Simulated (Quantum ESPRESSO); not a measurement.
# Pr2TeO2: which magnetic order is lowest

Does Pr2TeO2 prefer parallel or opposed moments, or none?

Method: PBE with U = 6 eV on Pr f (atomic projectors); plane waves with SSSP 1.3 efficiency PBE potentials, no spin-orbit coupling, in Quantum ESPRESSO 7.5.

### Step 1. The structure

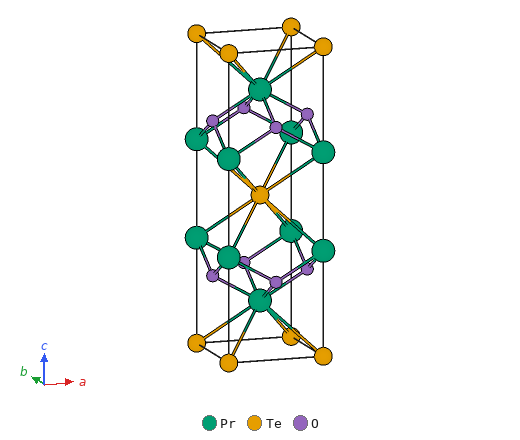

Start, viewed slightly off an axis; praseodymium teal, tellurium orange, oxygen purple. This picture shows the conventional cell, with its axes. Some periodic images of atoms are drawn too.

The cell comes from the Crystallography Open Database.

### Step 2. Run 1 (ferro ++)

The signs are those of the starting moments on the seeded atoms, the atoms that are given a moment.

pw.in reads:

```
&CONTROL
  calculation = 'scf'
  prefix = 'pwscf'
  outdir = './tmp'
  pseudo_dir = './pseudo'
  disk_io = 'nowf'
/
&SYSTEM
  ibrav = 0
  nat = 5
  ntyp = 3
  ecutwfc = 55
  ecutrho = 440
  nbnd = 33
  occupations = 'smearing'
  smearing = 'fd'
  degauss = 0.00367493
  nspin = 2
  starting_magnetization(1) = 0.1538
  starting_magnetization(2) = 0
  starting_magnetization(3) = 0
/
&ELECTRONS
  conv_thr = 1d-08
  electron_maxstep = 150
  mixing_beta = 0.3
/
ATOMIC_SPECIES
Pr    140.9077 Pr.paw.z_13.atompaw.wentzcovitch.v1.2.upf
Te    127.6000 Te_pbe_v1.uspp.F.UPF
O      15.9990 O.pbe-n-kjpaw_psl.0.1.UPF
CELL_PARAMETERS angstrom
  -2.0281000000    2.0281000000    6.4290000000
   2.0281000000   -2.0281000000    6.4290000000
   2.0281000000    2.0281000000   -6.4290000000
ATOMIC_POSITIONS crystal
Pr      0.3409400000    0.3409400000    0.0000000000
Pr      0.6590600000    0.6590600000    0.0000000000
Te      0.0000000000    0.0000000000    0.0000000000
O       0.2500000000    0.7500000000    0.5000000000
O       0.7500000000    0.2500000000    0.5000000000
K_POINTS automatic
8 8 8 0 0 0
HUBBARD {atomic}
U Pr-4f 6.0000
```

Launch:

```bash
$ OMP_NUM_THREADS=1 mpirun -n 4 pw.x -nk 4 -in pw.in > pw.out
```

Log:

```text
Program PWSCF v.7.5 starts

     file Pr.paw.z_13.atompaw.wentzcovitch.v1.2.upf: wavefunction(s)  6S 0P 5D 0D 0F renormalized
     file O.pbe-n-kjpaw_psl.0.1.UPF: wavefunction(s)  2P renormalized
     Message from routine setup:
     using ibrav=0 with symmetry is DISCOURAGED, use correct ibrav instead

     K-points division:     npool     =       4
     Subspace diagonalization in iterative solution of the eigenvalue problem:

     G-vector sticks info
     --------------------
     sticks:   dense  smooth     PW     G-vecs:    dense   smooth      PW
     Sum        4613    2305    779               111281    39317    7769

     Using Slab Decomposition

     bravais-lattice index     =            0
     lattice parameter (alat)  =      13.3032  a.u.
     unit-cell volume          =     713.8036 (a.u.)^3
     number of atoms/cell      =            5
     number of atomic types    =            3
     number of electrons       =        44.00
     number of Kohn-Sham states=           33
     kinetic-energy cutoff     =      55.0000  Ry
     charge density cutoff     =     440.0000  Ry
     scf convergence threshold =      1.0E-08
     mixing beta               =       0.3000
     number of iterations used =            8  plain     mixing
     Exchange-correlation= SLA  PW   PBX  PBC
                           (   1   4   3   4   0   0   0)
     Hubbard projectors: atomic
     Hubbard parameters of DFT+U (Dudarev formulation) in eV:
     U(Pr-4f) =  6.0000

     Internal variables: lda_plus_u =T, lda_plus_u_kind = 0

     Internal variables: orbital_resolved =F, hub_pot_fix =F, apply_U = F

     celldm(1)=  13.303245  celldm(2)=   0.000000  celldm(3)=   0.000000
     celldm(4)=   0.000000  celldm(5)=   0.000000  celldm(6)=   0.000000

     crystal axes: (cart. coord. in units of alat)
               a(1) = (  -0.288092   0.288092   0.913240 )
               a(2) = (   0.288092  -0.288092   0.913240 )
               a(3) = (   0.288092   0.288092  -0.913240 )

     reciprocal axes: (cart. coord. in units 2 pi/alat)
               b(1) = (  0.000000  1.735559  0.547501 )
               b(2) = (  1.735559  0.000000  0.547501 )
               b(3) = (  1.735559  1.735559  0.000000 )

     PseudoPot. # 1 for Pr read from file:
     Pr.paw.z_13.atompaw.wentzcovitch.v1.2.upf
     Pseudo is Projector augmented-wave + core cor, Zval = 13.0
     Generated using ATOMPAW code
     Shape of augmentation charge: BESSEL
     Using radial grid of 1103 points,  8 beta functions with:
                l(1) =   0
                l(2) =   0
                l(3) =   1
                l(4) =   1
                l(5) =   2
                l(6) =   2
                l(7) =   3
                l(8) =   3
     Q(r) pseudized with 0 coefficients

     PseudoPot. # 2 for Te read from file:
     Te_pbe_v1.uspp.F.UPF
     Pseudo is Ultrasoft + core correction, Zval =  6.0
     Generated by new atomic code, or converted to UPF format
     Using radial grid of  891 points,  5 beta functions with:
                l(1) =   0
                l(2) =   0
                l(3) =   1
                l(4) =   1
                l(5) =   2
     Q(r) pseudized with  6 coefficients,  rinner =    1.800   1.800   1.800
                                                       1.800   1.800

     PseudoPot. # 3 for O  read from file:
     O.pbe-n-kjpaw_psl.0.1.UPF
     Pseudo is Projector augmented-wave + core cor, Zval =  6.0
     Generated using "atomic" code by A. Dal Corso  v.5.0.99 svn rev. 10869
     Shape of augmentation charge: BESSEL
     Using radial grid of 1095 points,  4 beta functions with:
                l(1) =   0
                l(2) =   0
                l(3) =   1
                l(4) =   1
     Q(r) pseudized with 0 coefficients

     atomic species   valence    mass     pseudopotential
     Pr               13.00   140.90770     Pr( 1.00)
     Te                6.00   127.60000     Te( 1.00)
     O                 6.00    15.99900     O ( 1.00)

     Starting magnetic structure
     atomic species   magnetization
     Pr              0.154
     Te              0.000
     O               0.000

     16 Sym. Ops., with inversion, found

   Cartesian axes

     site n.     atom                  positions (alat units)
         1        Pr     tau(   1) = (   0.0000000   0.0000000   0.6227198  )
         2        Pr     tau(   2) = (   0.0000000   0.0000000   1.2037593  )
         3        Te     tau(   3) = (   0.0000000   0.0000000   0.0000000  )
         4        O      tau(   4) = (   0.2880916   0.0000000   0.4566198  )
         5        O      tau(   5) = (   0.0000000   0.2880916   0.4566198  )

     number of k points=    59  Fermi-Dirac smearing, width (Ry)=  0.0037
                       cart. coord. in units 2pi/alat
        k(    1) = (   0.0000000   0.0000000   0.0000000), wk =   0.0019531
        k(    2) = (   0.2169449   0.2169449   0.0000000), wk =   0.0078125
        k(    3) = (   0.4338897   0.4338897   0.0000000), wk =   0.0078125
        k(    4) = (   0.6508346   0.6508346   0.0000000), wk =   0.0078125
        k(    5) = (  -0.8677795  -0.8677795   0.0000000), wk =   0.0039062
        [... 54 further k-points ...]

     Dense  grid:   111281 G-vectors     FFT dimensions: (  90,  90,  90)

     Smooth grid:    39317 G-vectors     FFT dimensions: (  64,  64,  64)

     Generating pointlists ...
     new r_m :   0.1372 (alat units)  1.8249 (a.u.) for type    1
     new r_m :   0.2064 (alat units)  2.7460 (a.u.) for type    2
     new r_m :   0.1372 (alat units)  1.8249 (a.u.) for type    3

     Initial potential from superposition of free atoms

     starting charge      43.9849, renormalised to      44.0000

     STARTING HUBBARD OCCUPATIONS:

     =================== HUBBARD OCCUPATIONS ===================
     ------------------------ ATOM    1 ------------------------
     Tr[ns(  1)] (up, down, total) =   2.00000  0.00000  2.00000
     Atomic magnetic moment for atom   1 =   2.00000
     [... lines left out ...]
     ------------------------ ATOM    2 ------------------------
     Tr[ns(  2)] (up, down, total) =   2.00000  0.00000  2.00000
     Atomic magnetic moment for atom   2 =   2.00000
     [... lines left out ...]
     Number of occupied Hubbard levels =    4.0000

     Atomic wfc used for Hubbard projectors are NOT orthogonalized

     Starting wfcs are   76 randomized atomic wfcs
     Checking if some PAW data can be deallocated...

     Self-consistent Calculation

     iteration #  1     ecut=    55.00 Ry     beta= 0.30
     Davidson diagonalization with overlap
     ethr =  1.00E-02,  avg # of iterations =  1.5

     =================== HUBBARD OCCUPATIONS ===================
     ------------------------ ATOM    1 ------------------------
     Tr[ns(  1)] (up, down, total) =   1.94281  0.07151  2.01431
     Atomic magnetic moment for atom   1 =   1.87130
     [... lines left out ...]
     ------------------------ ATOM    2 ------------------------
     Tr[ns(  2)] (up, down, total) =   1.94281  0.07151  2.01431
     Atomic magnetic moment for atom   2 =   1.87130
     [... lines left out ...]
     Number of occupied Hubbard levels =    4.0286

     total energy              =   -1126.13991514 Ry
     estimated scf accuracy    <       1.65490211 Ry

     total magnetization       =     4.00 Bohr mag/cell
     absolute magnetization    =     4.24 Bohr mag/cell

     iteration #  2     ecut=    55.00 Ry     beta= 0.30
     Davidson diagonalization with overlap
     ethr =  3.76E-03,  avg # of iterations =  2.5

     total energy              =   -1126.70114611 Ry
     estimated scf accuracy    <       0.49319416 Ry

     total magnetization       =     4.00 Bohr mag/cell
     absolute magnetization    =     4.45 Bohr mag/cell

     iteration #  3     ecut=    55.00 Ry     beta= 0.30
     Davidson diagonalization with overlap
     ethr =  1.12E-03,  avg # of iterations =  2.5

     total energy              =   -1126.83083009 Ry
     estimated scf accuracy    <       0.29376006 Ry

     total magnetization       =     4.00 Bohr mag/cell
     absolute magnetization    =     4.39 Bohr mag/cell

     [... further iterations left out ...]

     iteration # 26     ecut=    55.00 Ry     beta= 0.30
     Davidson diagonalization with overlap
     ethr =  9.66E-10,  avg # of iterations =  3.5

     total energy              =   -1126.86173890 Ry
     estimated scf accuracy    <       0.00000003 Ry

     total magnetization       =     4.00 Bohr mag/cell
     absolute magnetization    =     4.23 Bohr mag/cell

     iteration # 27     ecut=    55.00 Ry     beta= 0.30
     Davidson diagonalization with overlap
     ethr =  6.70E-11,  avg # of iterations =  6.1

     total energy              =   -1126.86173901 Ry
     estimated scf accuracy    <       0.00000009 Ry

     total magnetization       =     4.00 Bohr mag/cell
     absolute magnetization    =     4.23 Bohr mag/cell

     iteration # 28     ecut=    55.00 Ry     beta= 0.30
     Davidson diagonalization with overlap
     ethr =  6.70E-11,  avg # of iterations =  5.5

     total energy              =   -1126.86173885 Ry
     estimated scf accuracy    <       0.00000047 Ry

     total magnetization       =     4.00 Bohr mag/cell
     absolute magnetization    =     4.23 Bohr mag/cell

     iteration # 29     ecut=    55.00 Ry     beta= 0.30
     Davidson diagonalization with overlap
     ethr =  6.70E-11,  avg # of iterations =  7.1

     Magnetic moment per site  (integrated on atomic sphere of radius R)
     atom   1 (R=0.137)  charge=  8.3265  magn=  1.8809
     atom   2 (R=0.137)  charge=  8.3265  magn=  1.8809
     atom   3 (R=0.206)  charge=  5.1981  magn= -0.0247
     atom   4 (R=0.137)  charge=  6.2419  magn= -0.0191
     atom   5 (R=0.137)  charge=  6.2419  magn= -0.0191

     End of self-consistent calculation

     =================== HUBBARD OCCUPATIONS ===================
     ------------------------ ATOM    1 ------------------------
     Tr[ns(  1)] (up, down, total) =   2.08523  0.09989  2.18512
     Atomic magnetic moment for atom   1 =   1.98534
     [... lines left out ...]
     ------------------------ ATOM    2 ------------------------
     Tr[ns(  2)] (up, down, total) =   2.08523  0.09989  2.18512
     Atomic magnetic moment for atom   2 =   1.98534
     [... lines left out ...]
     Number of occupied Hubbard levels =    4.3702

     Number of k-points >= 100: set verbosity='high' to print the bands.

     the Fermi energy is    10.9635 ev

!    total energy              =   -1126.86173894 Ry
     estimated scf accuracy    <          3.9E-09 Ry
     smearing contrib. (-TS)   =      -0.00000001 Ry
     internal energy E=F+TS    =   -1126.86173893 Ry

     The total energy is F=E-TS. E is the sum of the following terms:
     one-electron contribution =     -91.01108369 Ry
     hartree contribution      =      77.97198181 Ry
     xc contribution           =     -53.86444854 Ry
     ewald contribution        =    -202.27966459 Ry
     Hubbard energy            =       0.08737706 Ry
     one-center paw contrib.   =    -857.76590098 Ry

     total magnetization       =     4.00 Bohr mag/cell
     absolute magnetization    =     4.23 Bohr mag/cell

     convergence has been achieved in  29 iterations

=------------------------------------------------------------------------------=
   JOB DONE.
=------------------------------------------------------------------------------=
```

The job ended after 12 min (4 MPI ranks of Intel Xeon Platinum 8259CL at 2.50GHz (Skylake/Cascade Lake), shared host; peak memory 2.1 GiB).

Spin moment in the atom's sphere by atom:

```tsv
atom	spin moment in the atom's sphere (μB)
Pr1	1.88
Pr2	1.88
Te3	-0.02
O4	-0.02
O5	-0.02
```

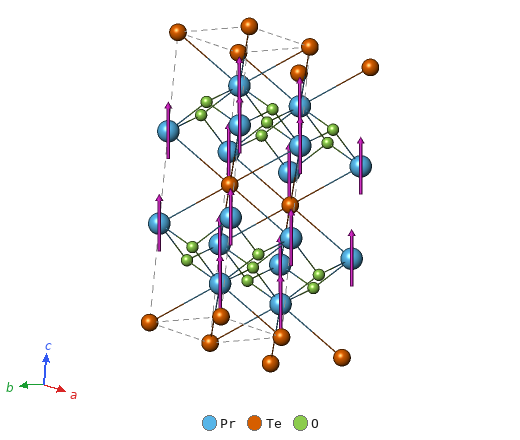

Spin moment in the atom's sphere as arrows, the longest 1.88 μB. Up and down stand for the sign. Arrows give size and sign along the axis of quantisation, drawn up and down the page. 2×1×1 conventional cells are drawn. Some periodic images of atoms are drawn too.

This step gave:

- smearing term TS: 1.00e-7 eV
- magnetization: 4 μB
- absolute magnetization: 4.232 μB
- final state: ferromagnetic

(Continued in part 2 of 2.)

[Logs and program files are shortened in this print: banners, set-up blocks, solver, clock and traceback lines can be left out without a mark of their own.]

[Logs are printed without paths, hosts, clocks, repeated set-up lines and the standing remarks that a program may print on its own settings, such as how far it seeks lower states.]

[Hosts, paths, dates, database ids (printed as entryN), source tags and the programs' standing remarks are cut or masked in the printed files.]

[Where a cell is said to come from a database of computed structures, the database is the Materials Project.]
